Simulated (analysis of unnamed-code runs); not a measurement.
# A hopping polaron: electron on Mn in BaMnO₃

In BaMnO₃ (P6₃mc) one electron was added, which traps itself on a Mn atom with the lattice distorted round it. The picture follows the energy (PBEsol+U, 60 atoms) while all atoms move in a straight line from the structure with the electron on one atom to that with it on another, 4.9 Å away, keeping the lowest state found at each point.

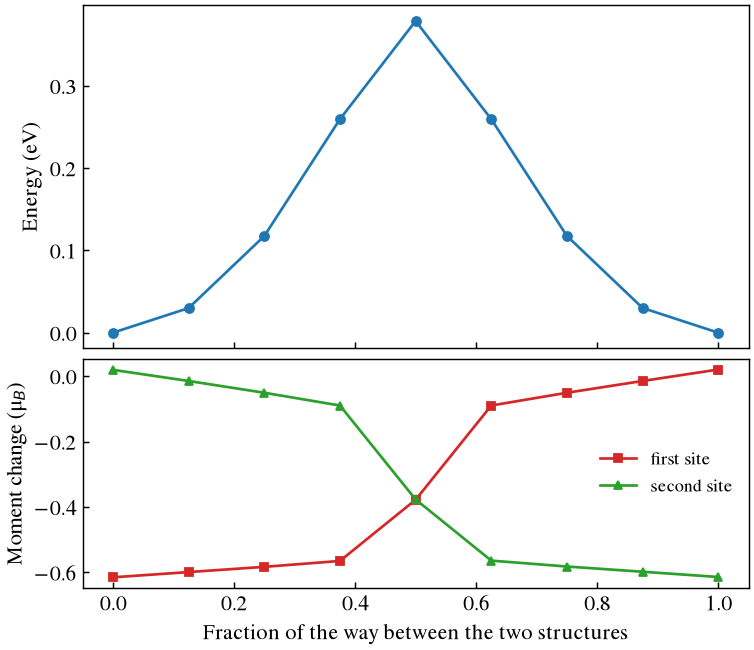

The energy rises to 0.38 eV halfway, and both ends are alike. At the start the electron sits on the first Mn atom, whose moment differs from that in the host by −0.61 μB; at the end it sits on the second. At the top both atoms share it (−0.38 and −0.38 μB). The straight line between the structures isn't the lowest path, and only a few of its points were run, so this is a rough figure for the barrier. Both the trapping and the barrier depend on the U that was chosen.

Values given without a source come from calculations.

Wall times in the study that this comes from, which may hold more runs than are used here (PBEsol+U, spin-polarised, BaMnO3, cutoff 420 eV), all on 8 threads of Arm Neoverse V2, shared host:

| run | atoms | charge | k-mesh | runs | wall time |
| --- | --- | --- | --- | --- | --- |
| cell relaxation | 10 | 0 | 6×6×6 | 1 | 78 s |
| relaxation of atoms | 60 | 0 | 1×1×1 | 1 | 33 s |
| relaxation of atoms | 60 | -1 | 1×1×1 | 2 | 2.1 to 2.5 min each |
| SCF, from a saved state | 60 | -1 | 1×1×1 | 10 | 12 to 17 s each |
| SCF | 60 | -1 | 1×1×1 | 1 | 17 s |

Each time is that of one step. Some steps read the files of earlier runs, which need not all be listed here.
